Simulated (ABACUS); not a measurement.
**Band-structure run, with input and output: PbTe (part 1 of 2)**

The run: band-structure run of PbTe (2 atoms in the cell). Method and program: Kohn-Sham DFT of a periodic cell, r2SCAN, SG15 ONCV 1.2 PBE, no spin polarisation (ABACUS 3.10.1).

The structure derives from a Materials Project entry. It belongs to a series of runs on one base structure; here: bands on the converged density.

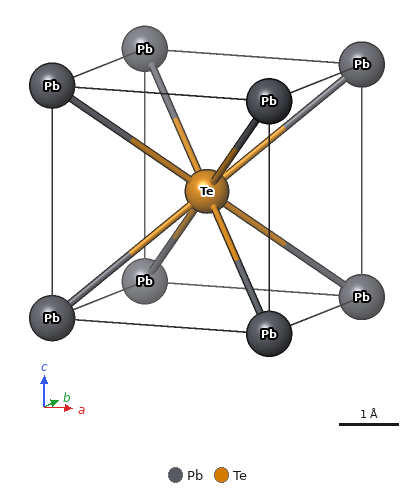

**Figure 1.** The input geometry (ball-and-stick view of the cell of the calculation, seen slightly off an axis). Near neighbours in the crystal (not all of them lie inside the picture): Pb has 8 Te at 3.47 Å; Te has 8 Pb at 3.47 Å.

## Input
```
INPUT_PARAMETERS
suffix              TePb
calculation         nscf
basis_type          lcao
pseudo_dir          ./
orbital_dir         ./
symmetry            -1
dft_functional      MGGA_X_R2SCAN+MGGA_C_R2SCAN
ecutwfc             100.0
pseudo_rcut         10
nspin               1
nbands              25
ks_solver           genelpa
smearing_method     fd
smearing_sigma      0.00367493
scf_thr             1e-07
scf_nmax            100
mixing_type         broyden
mixing_beta         0.7
mixing_tau          1
init_chg            file
out_band            1
```

## File STRU
```
ATOMIC_SPECIES
Pb 207.2000 Pb_ONCV_PBE-1.2.upf
Te 127.6000 Te_ONCV_PBE-1.2.upf

NUMERICAL_ORBITAL
Pb_confined-atom_8au_2s2p2d.orb
Te_confined-atom_8au_2s2p2d.orb

LATTICE_CONSTANT
1.8897261246

LATTICE_VECTORS
4.0022870000 0.0000000000 0.0000000000
0.0000000000 4.0022870000 0.0000000000
0.0000000000 0.0000000000 4.0022870000

ATOMIC_POSITIONS
Direct

Pb
0.0
1
0.0000000000 0.0000000000 0.0000000000 1 1 1

Te
0.0
1
0.5000000000 0.5000000000 0.5000000000 1 1 1
```

## File KPT
```
K_POINTS
8
Line
0.00000000 0.00000000 0.00000000 10 // G
0.00000000 0.50000000 0.00000000 10 // X
0.50000000 0.50000000 0.00000000 10 // M
0.00000000 0.00000000 0.00000000 10 // G
0.50000000 0.50000000 0.50000000 10 // R
0.00000000 0.50000000 0.00000000 1 // X
0.50000000 0.50000000 0.00000000 10 // M
0.50000000 0.50000000 0.50000000 1 // R
```

Machine: 4 threads of Intel Xeon (Sapphire Rapids), 16 GiB of memory available, shared host.

Run as:
```bash
OMP_NUM_THREADS=1 mpirun -np 4 abacus > log
```

## Log
```
ABACUS v3.10.1

               Atomic-orbital Based Ab-initio Computation at UStc

 ------------------------------------------------------------------------------------

 READING GENERAL INFORMATION
                           global_out_dir = OUT.TePb/
                           global_in_card = INPUT
                               pseudo_dir = ./
                              orbital_dir = ./
                                    DSIZE = 4
                                    GSIZE = 1

 READING UNITCELL INFORMATION
                                    ntype = 2
                  lattice constant (Bohr) = 1.88973
              lattice constant (Angstrom) = 1

 READING ATOM TYPE 1
                               atom label = Pb
                      L=0, number of zeta = 2
                      L=1, number of zeta = 2
                      L=2, number of zeta = 2
             number of atom for this type = 1

 READING ATOM TYPE 2
                               atom label = Te
                      L=0, number of zeta = 2
                      L=1, number of zeta = 2
                      L=2, number of zeta = 2
             number of atom for this type = 1

                        TOTAL ATOM NUMBER = 2
DIRECT COORDINATES
    atom                   x                   y                   z     mag                  vx                  vy                  vz
taud_Pb1            0.0000000000        0.0000000000        0.0000000000  0.0000        0.0000000000        0.0000000000        0.0000000000
taud_Te1            0.5000000000        0.5000000000        0.5000000000  0.0000        0.0000000000        0.0000000000        0.0000000000

                          Volume (Bohr^3) = 432.635
                             Volume (A^3) = 64.1098

 Lattice vectors: (Cartesian coordinate: in unit of a_0)
             +4.00229                  +0                  +0
                   +0            +4.00229                  +0
                   +0                  +0            +4.00229
 Reciprocal vectors: (Cartesian coordinate: in unit of 2 pi/a_0)
            +0.249857                  -0                  +0
                   -0           +0.249857                  -0
                   +0                  -0           +0.249857
 The esolver type has been set to : ksdft_lcao

                PAO radial cut off (Bohr) = 10

 Read in pseudopotential file is Pb_ONCV_PBE-1.2.upf
                     pseudopotential type = NC
          exchange-correlation functional = PBE
                 nonlocal core correction = 0
                        valence electrons = 14
                                     lmax = 3
                           number of zeta = 0
                     number of projectors = 8
                           L of projector = 0
                           L of projector = 0
                           L of projector = 1
                           L of projector = 1
                           L of projector = 2
                           L of projector = 2
                           L of projector = 3
                           L of projector = 3
 XC functional updated to : MGGA_X_R2SCAN+MGGA_C_R2SCAN
          exchange-correlation functional = MGGA_X_R2SCAN+MGGA_C_R2SCAN
                PAO radial cut off (Bohr) = 10

 Read in pseudopotential file is Te_ONCV_PBE-1.2.upf
                     pseudopotential type = NC
          exchange-correlation functional = PBE
                 nonlocal core correction = 0
                        valence electrons = 16
                                     lmax = 2
                           number of zeta = 0
                     number of projectors = 6
                           L of projector = 0
                           L of projector = 0
                           L of projector = 1
                           L of projector = 1
                           L of projector = 2
                           L of projector = 2
 XC functional updated to : MGGA_X_R2SCAN+MGGA_C_R2SCAN
          exchange-correlation functional = MGGA_X_R2SCAN+MGGA_C_R2SCAN
     initial pseudo atomic orbital number = 0

 SETUP THE ELECTRONS NUMBER
            electron number of element Pb = 14
      total electron number of element Pb = 14
            electron number of element Te = 16
      total electron number of element Te = 16
            AUTOSET number of electrons:  = 30
                           occupied bands = 15
                                   NLOCAL = 36
                                   NBANDS = 25
                                   NBANDS = 25
                                   NLOCAL = 36

%%%%%%%%%%%%%%%%%%%%%%%%%%%%%%%%%%%%%%%%%%%%%%%%%%%%%%%%%%%%%%%%%%%%%%%%%%%%%%%%%%%%%%%%%%%%%%%%%%%%%%%%%%
 Warning: the number of valence electrons in pseudopotential > 4 for Pb: [Xe] 4f14 5d10 6s2 6p2
 Warning: the number of valence electrons in pseudopotential > 6 for Te: [Kr] 4d10 5s2 5p4
 Pseudopotentials with additional electrons can yield (more) accurate outcomes, but may be less efficient.
 If you're confident that your chosen pseudopotential is appropriate, you can safely ignore this warning.
%%%%%%%%%%%%%%%%%%%%%%%%%%%%%%%%%%%%%%%%%%%%%%%%%%%%%%%%%%%%%%%%%%%%%%%%%%%%%%%%%%%%%%%%%%%%%%%%%%%%%%%%%%

 SETUP THE PLANE WAVE BASIS
 energy cutoff for charge/potential (unit:Ry) = 400
            fft grid for charge/potential = [ 50, 50, 50 ]
                        fft grid division = [ 5, 5, 5 ]
        big fft grid for charge/potential = [ 10, 10, 10 ]
                                     nbxx = 300
                                     nrxx = 37500

 SETUP PLANE WAVES FOR CHARGE/POTENTIAL
                    number of plane waves = 58269
                         number of sticks = 1813

 PARALLEL PW FOR CHARGE/POTENTIAL
     PROC   COLUMNS(POT)             PW
        1            452          14566
        2            454          14568
        3            454          14568
        4            453          14567
 --------------- sum -------------------
        4           1813          58269
                            number of |g| = 483
                                  max |g| = 36.1462
                                  min |g| = 0.0624286

----------- Double Check Mixing Parameters Begin ------------
mixing_type: broyden
mixing_beta: 0.7
mixing_gg0: 1
mixing_gg0_min: 0.1
mixing_ndim: 8
----------- Double Check Mixing Parameters End ------------

 SETUP K-POINTS
                                    nspin = 1
                                   nkstot = 62
K-POINTS DIRECT COORDINATES
 KPOINTS    DIRECT_X    DIRECT_Y    DIRECT_Z  WEIGHT
       1  0.00000000  0.00000000  0.00000000  1.0000
       2  0.00000000  0.05000000  0.00000000  1.0000
       3  0.00000000  0.10000000  0.00000000  1.0000
       4  0.00000000  0.15000000  0.00000000  1.0000
       5  0.00000000  0.20000000  0.00000000  1.0000
       6  0.00000000  0.25000000  0.00000000  1.0000
       7  0.00000000  0.30000000  0.00000000  1.0000
       8  0.00000000  0.35000000  0.00000000  1.0000
       9  0.00000000  0.40000000  0.00000000  1.0000
      10  0.00000000  0.45000000  0.00000000  1.0000
      11  0.00000000  0.50000000  0.00000000  1.0000
      12  0.05000000  0.50000000  0.00000000  1.0000
      13  0.10000000  0.50000000  0.00000000  1.0000
      14  0.15000000  0.50000000  0.00000000  1.0000
      15  0.20000000  0.50000000  0.00000000  1.0000
      16  0.25000000  0.50000000  0.00000000  1.0000
      17  0.30000000  0.50000000  0.00000000  1.0000
      18  0.35000000  0.50000000  0.00000000  1.0000
      19  0.40000000  0.50000000  0.00000000  1.0000
      20  0.45000000  0.50000000  0.00000000  1.0000
      21  0.50000000  0.50000000  0.00000000  1.0000
      22  0.45000000  0.45000000  0.00000000  1.0000
      23  0.40000000  0.40000000  0.00000000  1.0000
      24  0.35000000  0.35000000  0.00000000  1.0000
      25  0.30000000  0.30000000  0.00000000  1.0000
      26  0.25000000  0.25000000  0.00000000  1.0000
      27  0.20000000  0.20000000  0.00000000  1.0000
      28  0.15000000  0.15000000  0.00000000  1.0000
      29  0.10000000  0.10000000  0.00000000  1.0000
      30  0.05000000  0.05000000  0.00000000  1.0000
[... 32 further k points ...]

           k-point number in this process = 62
       minimum distributed K point number = 62

[... K-POINTS CARTESIAN COORDINATES: 62 rows ...]

[... K-POINTS DIRECT COORDINATES: 62 rows ...]

 SETUP PLANE WAVES FOR WAVE FUNCTIONS
     energy cutoff for wavefunc (unit:Ry) = 100
              fft grid for wave functions = [ 50, 50, 50 ]
                    number of plane waves = 9045
                         number of sticks = 517

 PARALLEL PW FOR WAVE FUNCTIONS
     PROC   COLUMNS(POT)             PW
        1            129           2261
        2            129           2261
        3            129           2261
        4            130           2262
 --------------- sum -------------------
        4            517           9045

 SET NONLOCAL PSEUDOPOTENTIAL PROJECTORS
 SET NONLOCAL PSEUDOPOTENTIAL PROJECTORS
 max number of nonlocal projetors among all species is 8

 -------------------------------------------
 NONSELF-CONSISTENT
 -------------------------------------------

 SETUP SEARCHING RADIUS FOR PROGRAM TO SEARCH ADJACENT ATOMS
                  longest orb rcut (Bohr) = 8
   longest nonlocal projector rcut (Bohr) = 3.68
                     search radius (Bohr) = 23.4
              searching radius is (Bohr)) = 23.4
         searching radius unit is (Bohr)) = 1.89
                         PeriodicBoundary = 1
                        Radius(unit:lat0) = 12.4
                                   glayer = [ 5, 5, 5 ]
                             glayer_minus = [ 4, 4, 4 ]

Find the coordinate range of the input atom(unit:lat0).
                                  min_tau = [ -16, -16, -16 ]
                                  max_tau = [ 18, 18, 18 ]
                                BoxNumber = [ 9, 9, 9 ]
```

The ABACUS run behind this: 2 atoms in its input, one SCF iteration, on 4 MPI ranks of Intel Xeon Platinum 8488C (Sapphire Rapids).
